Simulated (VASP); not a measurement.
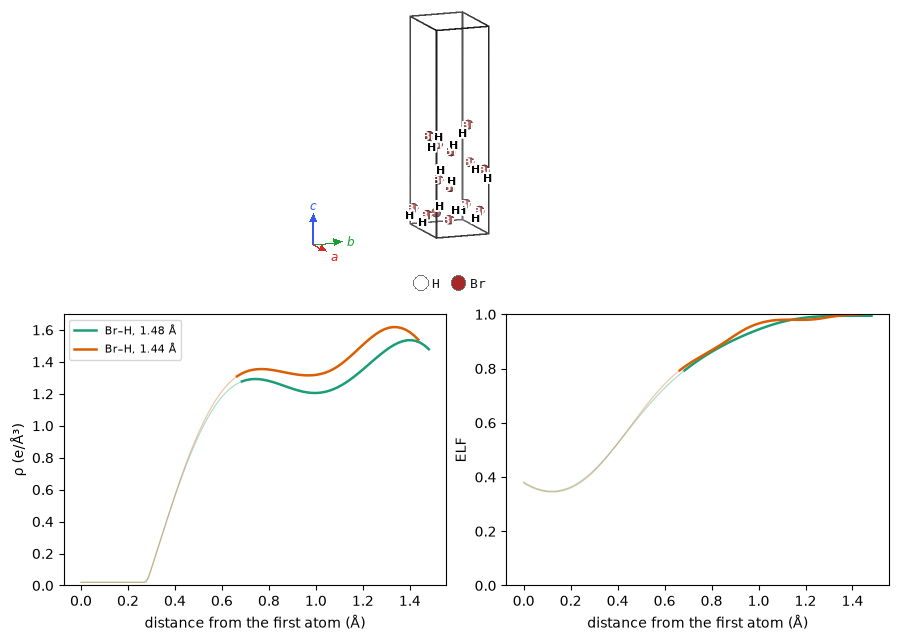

*HBr (slab). Valence electron density and ELF along straight lines between neighbouring atoms. Thin, pale parts lie inside the atomic spheres. The structure is drawn too.*

Not relaxed (largest force 1.1 eV/Å).

Method: VASP Kohn-Sham DFT of a periodic cell, PBEsol, VASP PAW PBE potentials, recommended (VASP 6.6.1).

The density is the valence pseudo-density of a PAW calculation; it isn't the true density close to the nuclei.

Question: Compare the contacts.

Answer: Br–H (1.48 Å): the density is about 1.3 e/Å³ at the midpoint; the ELF climbs to about 1 towards the hydrogen, as it does in any bond to H: a covalent bond by its length.
Br–H (1.44 Å): ρ is about 1.3 e/Å³ halfway; the ELF climbs to about 1 towards the hydrogen: an ordinary covalent bond to hydrogen.

Timing: the PBEsol single point behind this (24 atoms in its input) took 3.9 min (wall time) on one MPI rank of Intel Xeon 6975P-C (Granite Rapids). The command was `mpirun -np 1 vasp_std > vasp.out`. The host was shared with other jobs.
